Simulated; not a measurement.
# Ga₂H₄F₂: one molecule under many settings

Aim: run Ga₂H₄F₂ under a spread of inputs, and see what each costs and gives.

Program: an electronic-structure code, Gaussian basis. Level of theory: the settings change from run to run. These are calculated values, not measurements.

## (1) The relaxed structure

The geometry comes from an earlier relaxation with PBE0-D4 in a triple-zeta def2 set; it is a stationary point, not always the lowest conformer.

SMILES `[F+]1[GaH2-][F+][GaH2-]1`, 8 atoms, charge 0, spin multiplicity 1.

Atoms are counted from 1 here; the program's logs count them from 0.

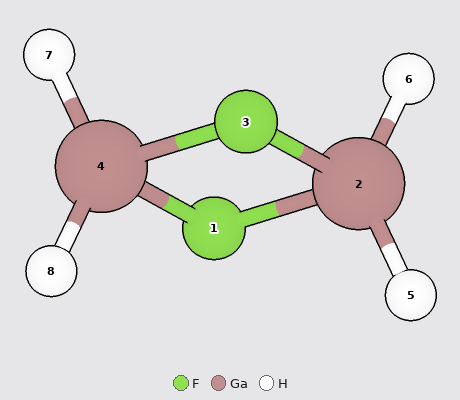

The geometry (fluorine green, gallium pink, hydrogen white); atoms are numbered from 1 in the order of the file.

## (2) wB97M-V/cc-pVTZ-DK

Set apart from the defaults: high accuracy.

The input, in.yaml:

```yaml
crystal:
  periodic: [false, false, false]
  atoms:
    - {symbol: F, position_ang: [-0.773112, 0.049145, 0.969968]}
    - {symbol: Ga, position_ang: [0.083905, 1.492329, -0.008614]}
    - {symbol: F, position_ang: [0.773273, -0.049150, -0.969857]}
    - {symbol: Ga, position_ang: [-0.083903, -1.492333, 0.008605]}
    - {symbol: H, position_ang: [-1.001383, 2.143504, -0.906898]}
    - {symbol: H, position_ang: [1.235977, 2.028259, 0.882623]}
    - {symbol: H, position_ang: [1.001351, -2.143730, 0.906765]}
    - {symbol: H, position_ang: [-1.236107, -2.028025, -0.882601]}
basis:
  gaussian: {orbitals: cc-pVTZ-DK}
hamiltonian: {xc: {name: wB97M-V}}
accuracy: high
```

Run with:

```bash
> dft run in.yaml --threads 4 --pin off --events-out ev --progress --plain --max-ram 10444MiB
```

Standard output, cut to the lines that bear on the results:

```text
Functional definition: wB97M-V
  name "wB97M-V"
  cite "Mardirossian & Head-Gordon, J. Chem. Phys. 144, 214110 (2016) doi:10.1063/1.4952647"
  cite "Becke, J. Chem. Phys. 107, 8554 (1997) doi:10.1063/1.475007"
  cite "Vydrov & Van Voorhis, J. Chem. Phys. 133, 244103 (2010) doi:10.1063/1.3521275"
  # Of w^i u^j: cxij and so on, Table III.
[...]
  gx(w, u) = 1 - cx + cx01*u + cx10*w
  gss(w, u) = css00 + css04*u^4 + css10*w + css20*w^2 + css43*w^4*u^3
  gos(w, u) = cos00 + cos10*w + (cos20 + cos21*u)*w^2 + (cos60 + cos61*u)*w^6
[...]
      + integral(e_c_pw_mod_opposite_spin*gos(b97_w_opposite, b97_u_opposite)) + vv10(b, c)
3432 factors; integrals over basis functions are off by at most 1.3e-8 eV
492 factors; integrals over basis functions are off by at most 1.7e-9 eV
[...]
mean field -111289.72132097 eV, -4089.8218236630 hartree, gradient 2.4e-8 eV, S^2 0.000000; 0 other end points of the search recorded, 0 dependent functions left out
reference -111289.72132704 eV, -4089.8218238861 hartree; 42, 42 occupied and 160, 160 virtual orbitals, 3432 factors
Total energy: -111289.72132704 eV, -4089.8218238861 hartree
Relativity: scalar
```

Wall time 44 s (4 threads of Arm Neoverse V1, shared host); peak memory 1.7 GiB.

## (3) wPBEh/cc-pVDZ

Set apart from the defaults: charge +1, multiplicity 2.

Edit in.yaml of step 2 so:

```diff
@@ -12,4 +12,6 @@
 basis:
-  gaussian: {orbitals: cc-pVTZ-DK}
-hamiltonian: {xc: {name: wB97M-V}}
-accuracy: high
+  gaussian: {orbitals: cc-pVDZ}
+total_charge: 1
+magnetization: {spin_polarized: true, initial_magnetization: 1}
+hamiltonian: {xc: {name: wPBEh}}
+output: {forces: true}
```

Same command.

Standard output, cut to the lines that bear on the results:

```text
Functional definition: wPBEh
  name "wPBEh"
  cite "Heyd, Scuseria & Ernzerhof, J. Chem. Phys. 118, 8207 (2003) doi:10.1063/1.1564060"
  cite "Krukau, Vydrov, Izmaylov & Scuseria, J. Chem. Phys. 125, 224106 (2006) doi:10.1063/1.2404663"
  cite "Heyd & Scuseria, J. Chem. Phys. 120, 7274 (2004) doi:10.1063/1.1668634"
  cite "Ernzerhof & Perdew, J. Chem. Phys. 109, 3313 (1998) doi:10.1063/1.476928"
  cite "Perdew, Burke & Ernzerhof, Phys. Rev. Lett. 77, 3865 (1996) doi:10.1103/PhysRevLett.77.3865"
  parent pbe
[...]
1082 factors; integrals over basis functions are off by at most 5.1e-4 eV
85 factors; integrals over basis functions are off by at most 3.3e-7 eV
[...]
mean field -110227.11081114 eV, -4050.7716076903 hartree, gradient 7.5e-5 eV, S^2 0.759379; 1 other end points of the search recorded, 0 dependent functions left out
[...]
reference -110227.11086265 eV, -4050.7716095831 hartree; 42, 41 occupied and 60, 61 virtual orbitals, 1082 factors
Total energy: -110227.11086265 eV, -4050.7716095831 hartree
Atom 0 at    -0.773112     0.049145     0.969968 Å, force     0.217331    -0.014345    -0.272870 eV/Å
Atom 1 at     0.083905     1.492329    -0.008614 Å, force    -0.022169    -0.401539     0.002129 eV/Å
Atom 2 at     0.773273    -0.049150    -0.969857 Å, force    -0.217585     0.014327     0.272738 eV/Å
Atom 3 at    -0.083903    -1.492333     0.008605 Å, force     0.022517     0.401529    -0.001893 eV/Å
Atom 4 at    -1.001383     2.143504    -0.906898 Å, force    -0.293198     0.333149    -0.250634 eV/Å
Atom 5 at     1.235977     2.028259     0.882623 Å, force     0.328854     0.301093     0.246880 eV/Å
Atom 6 at     1.001351    -2.143730     0.906765 Å, force     0.293158    -0.333181     0.250589 eV/Å
Atom 7 at    -1.236107    -2.028025    -0.882601 Å, force    -0.328907    -0.301033    -0.246941 eV/Å
Dipole moment:    -0.000052     0.000017    -0.000042 e Å
```

Run time: 6 s. Hardware: 4 threads of Arm Neoverse V1, shared host.

Largest force 0.510 eV/Å, ⟨S²⟩ 0.759.

## (4) r2SCANh/def2-SVPD

Set apart from the defaults: coordinates scaled by 1.05, D3(BJ) dispersion, relativity set to none, the search for lower states set to off.

The input, in.yaml:

```yaml
crystal:
  periodic: [false, false, false]
  atoms:
    - {symbol: F, position_ang: [-0.811768, 0.051602, 1.018466]}
    - {symbol: Ga, position_ang: [0.088100, 1.566946, -0.009044]}
    - {symbol: F, position_ang: [0.811936, -0.051608, -1.018350]}
    - {symbol: Ga, position_ang: [-0.088099, -1.566949, 0.009035]}
    - {symbol: H, position_ang: [-1.051453, 2.250679, -0.952243]}
    - {symbol: H, position_ang: [1.297776, 2.129672, 0.926754]}
    - {symbol: H, position_ang: [1.051419, -2.250916, 0.952103]}
    - {symbol: H, position_ang: [-1.297912, -2.129426, -0.926731]}
basis:
  gaussian: {orbitals: def2-SVPD}
hamiltonian: {xc: {name: r2SCANh}, dispersion: d3bj, pseudopotentials: {relativity: none}}
scf: {lower_state_search: off}
output: {forces: true}
```

The command is unchanged.

Standard output, cut to the lines that bear on the results:

```text
Warning: the engine holds no damping parameters fitted to this dispersion correction and functional, so the run takes those fitted to r2scanh beside the three-body term, which d3bj leaves out (hamiltonian.dispersion, under Limitations)
Functional definition: r2SCANh
  name "r2SCANh"
  cite "Bursch, Neugebauer, Ehlert & Grimme, J. Chem. Phys. 156, 134105 (2022) doi:10.1063/5.0086040"
  cite "Furness, Kaplan, Ning, Perdew & Sun, J. Phys. Chem. Lett. 11, 8208 (2020) doi:10.1021/acs.jpclett.0c02405"
  cite "Furness, Kaplan, Ning, Perdew & Sun, J. Phys. Chem. Lett. 11, 9248 (2020) doi:10.1021/acs.jpclett.0c03077"
  parent r2scan
[...]
1480 factors; integrals over basis functions are off by at most 1.1e-3 eV
[...]
mean field -110236.90906116 eV, -4051.1316867368 hartree, gradient 5.9e-6 eV, S^2 0.000000; 0 other end points of the search recorded, 0 dependent functions left out
[...]
reference -110236.90907505 eV, -4051.1316872473 hartree; 42, 42 occupied and 112, 112 virtual orbitals, 1480 factors
Total energy: -110236.94636353 eV, -4051.1330575736 hartree
Atom 0 at    -0.811768     0.051602     1.018466 Å, force     0.771928    -0.049140    -0.968504 eV/Å
Atom 1 at     0.088100     1.566946    -0.009044 Å, force    -0.030753    -0.550896     0.002981 eV/Å
Atom 2 at     0.811936    -0.051608    -1.018350 Å, force    -0.772135     0.049115     0.968386 eV/Å
Atom 3 at    -0.088099    -1.566949     0.009035 Å, force     0.030822     0.550946    -0.002891 eV/Å
Atom 4 at    -1.051453     2.250679    -0.952243 Å, force     0.791463    -0.517482     0.657314 eV/Å
Atom 5 at     1.297776     2.129672     0.926754 Å, force    -0.844984    -0.433207    -0.651630 eV/Å
Atom 6 at     1.051419    -2.250916     0.952103 Å, force    -0.791446     0.517661    -0.657191 eV/Å
Atom 7 at    -1.297912    -2.129426    -0.926731 Å, force     0.845105     0.433003     0.651535 eV/Å
Dipole moment:    -0.000021    -0.000008    -0.000018 e Å
Checks for a lower state left out: stability, starts, cluster_reference, orbital_swaps, neighbouring_geometries, increment
```

Run time: 3.9 s. Hardware: 4 threads of Arm Neoverse V1, shared host.

Largest force 1.240 eV/Å, dipole 0.00 D.

## (5) wB97/def2-TZVPP

The input, in.yaml:

```yaml
crystal:
  periodic: [false, false, false]
  atoms:
    - {symbol: F, position_ang: [-0.773112, 0.049145, 0.969968]}
    - {symbol: Ga, position_ang: [0.083905, 1.492329, -0.008614]}
    - {symbol: F, position_ang: [0.773273, -0.049150, -0.969857]}
    - {symbol: Ga, position_ang: [-0.083903, -1.492333, 0.008605]}
    - {symbol: H, position_ang: [-1.001383, 2.143504, -0.906898]}
    - {symbol: H, position_ang: [1.235977, 2.028259, 0.882623]}
    - {symbol: H, position_ang: [1.001351, -2.143730, 0.906765]}
    - {symbol: H, position_ang: [-1.236107, -2.028025, -0.882601]}
basis:
  gaussian: {orbitals: def2-TZVPP}
hamiltonian: {xc: {name: wB97}}
output: {forces: true}
```

The command is unchanged.

Standard output, cut to the lines that bear on the results:

```text
Functional definition: wB97
  name "wB97"
  cite "Chai & Head-Gordon, J. Chem. Phys. 128, 084106 (2008) doi:10.1063/1.2834918"
  cite "Becke, J. Chem. Phys. 107, 8554 (1997) doi:10.1063/1.475007"
[...]
  # The coefficients of nought are those of the uniform gas.
[...]
      + integral(e_c_pw_opposite_spin*poly(b97_u_opposite, 1, cos1, cos2, cos3, cos4))
1284 factors; their error is unknown
386 factors; integrals over basis functions are off by at most 1.7e-5 eV
[...]
mean field -110268.21601472 eV, -4052.2821960596 hartree, gradient 4.1e-5 eV, S^2 0.000000; 0 other end points of the search recorded, 0 dependent functions left out
[...]
reference -110268.21600227 eV, -4052.2821956023 hartree; 42, 42 occupied and 172, 172 virtual orbitals, 1284 factors
Total energy: -110268.21600227 eV, -4052.2821956023 hartree
Atom 0 at    -0.773112     0.049145     0.969968 Å, force    -0.075169     0.004277     0.094258 eV/Å
Atom 1 at     0.083905     1.492329    -0.008614 Å, force     0.018199     0.317405    -0.002229 eV/Å
Atom 2 at     0.773273    -0.049150    -0.969857 Å, force     0.075113    -0.004358    -0.094237 eV/Å
Atom 3 at    -0.083903    -1.492333     0.008605 Å, force    -0.018175    -0.317304     0.002256 eV/Å
Atom 4 at    -1.001383     2.143504    -0.906898 Å, force     0.143978    -0.072783     0.118557 eV/Å
Atom 5 at     1.235977     2.028259     0.882623 Å, force    -0.151371    -0.057591    -0.117743 eV/Å
Atom 6 at     1.001351    -2.143730     0.906765 Å, force    -0.143989     0.072826    -0.118505 eV/Å
Atom 7 at    -1.236107    -2.028025    -0.882601 Å, force     0.151414     0.057528     0.117643 eV/Å
Dipole moment:    -0.000010    -0.000011    -0.000012 e Å
```

It took 6 s on 4 threads of Arm Neoverse V1, shared host; peak memory 0.47 GiB.

Largest force 0.318 eV/Å, dipole 0.00 D.

## (6) PBEsol/def2-mTZVPP

Set apart from the defaults: atoms shaken by 0.15 Å, D3(BJ) dispersion, high accuracy.

The input, in.yaml:

```yaml
crystal:
  periodic: [false, false, false]
  atoms:
    - {symbol: F, position_ang: [-0.769309, 0.073338, 1.063273]}
    - {symbol: Ga, position_ang: [-0.158017, 1.574140, -0.053424]}
    - {symbol: F, position_ang: [0.706070, -0.228461, -1.296097]}
    - {symbol: Ga, position_ang: [-0.208751, -1.598021, 0.189038]}
    - {symbol: H, position_ang: [-0.960207, 1.904227, -0.658047]}
    - {symbol: H, position_ang: [1.169541, 2.262617, 0.977954]}
    - {symbol: H, position_ang: [1.089166, -2.229777, 1.065506]}
    - {symbol: H, position_ang: [-1.484113, -1.783174, -0.686788]}
basis:
  gaussian: {orbitals: def2-mTZVPP}
hamiltonian: {xc: {name: PBEsol}, dispersion: d3bj}
accuracy: high
```

Launched as before.

Standard output:

```text
Functional definition: PBEsol
  name "PBEsol"
  cite "Perdew et al., Phys. Rev. Lett. 100, 136406 (2008) doi:10.1103/PhysRevLett.100.136406"
  cite "Perdew, Burke & Ernzerhof, Phys. Rev. Lett. 77, 3865 (1996) doi:10.1103/PhysRevLett.77.3865"
  parent pbesol
  exchange = pbesol_x
  correlation = pbesol_c
2844 factors; integrals over basis functions are off by at most 6.0e-9 eV
mean field evaluation 1: about -110132.5879 eV, gradient 7.3e1 eV
mean field evaluation 2: about -110074.7997 eV, gradient 2.0e2 eV
mean field evaluation 4: about -110138.5904 eV, gradient 1.2e1 eV
mean field evaluation 8: about -110138.7656 eV, gradient 6.4e-1 eV
mean field evaluation 16: about -110138.7626 eV, gradient 2.1e-4 eV
mean field -110138.76255766 eV, -4047.5248692596 hartree, gradient 6.1e-8 eV, S^2 0.000000; 0 other end points of the search recorded, 0 dependent functions left out
reference -110138.76256225 eV, -4047.5248694280 hartree; 42, 42 occupied and 98, 98 virtual orbitals, 2844 factors
Total energy: -110138.81850542 eV, -4047.5269253016 hartree
```

Run time: 4.3 s. Hardware: 4 threads of Arm Neoverse V1, shared host; peak memory 0.48 GiB.

[end of part 1 of 2]
